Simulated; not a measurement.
# Which transitions make the dielectric constant of AlAs?

AlAs in the cubic space group F4̄3m, a = 5.661 Å. The program computed the response with PBE, from independent transitions between the bands, on a mesh of 8 × 8 × 8 k-points, with Gaussian lines of 0.47 eV full width.

All transitions between bands add to the electrons' share of the dielectric constant, ε∞, each weighted by the inverse of its energy.

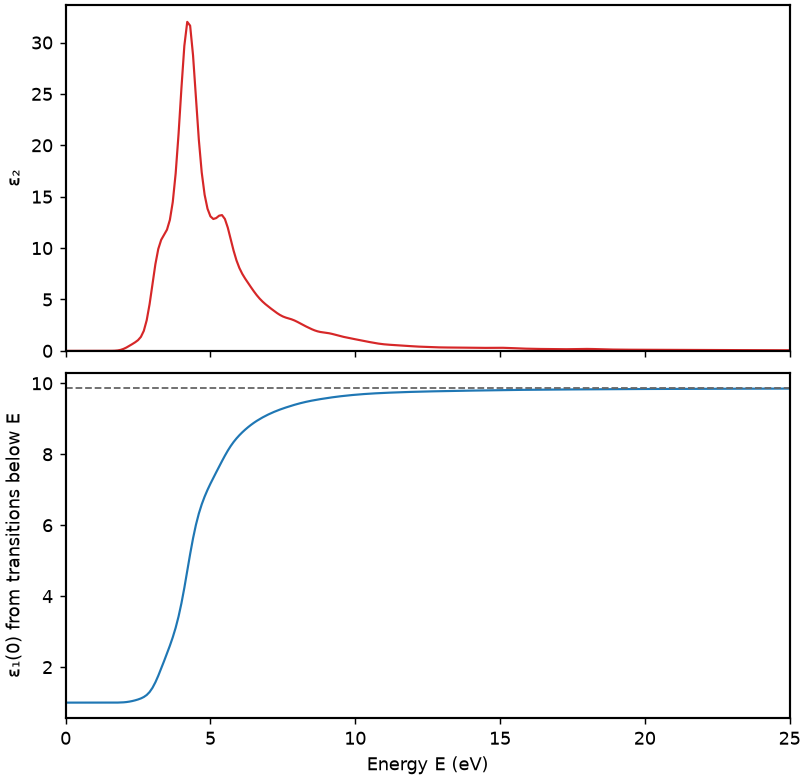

The lower curve adds up the transitions by ε₁(0) = 1 + (2/π) ∫ ε₂(E)/E dE, from zero to the energy on the axis. The dashed line marks where the run's own curve of ε₁ starts, 9.87. Transitions to still higher bands, which that curve lacks, take ε∞ to 9.89. Half of what exceeds 1 is reached at 4.4 eV; transitions above 8 eV add 0.47. The integral ends at 9.85, within one per cent of that line. Weighted with E instead of 1/E, the same integral counts electrons: up to 25 eV it comes to 7.7 electrons for each AlAs.

Without local fields ε∞ as a rule comes out larger than with them. Excitons are missing, so measured absorption is stronger near its onset. PBE as a rule gives too small a gap, and with it too large a dielectric constant.

Cost of the run (SCF and optical response, PBE, AlAs, 2 atoms, k-mesh 7×7×7, cutoff 420 eV, dense mesh 8×8×8): 1.5 s of wall time on 16 threads of Arm Neoverse V2, shared host.
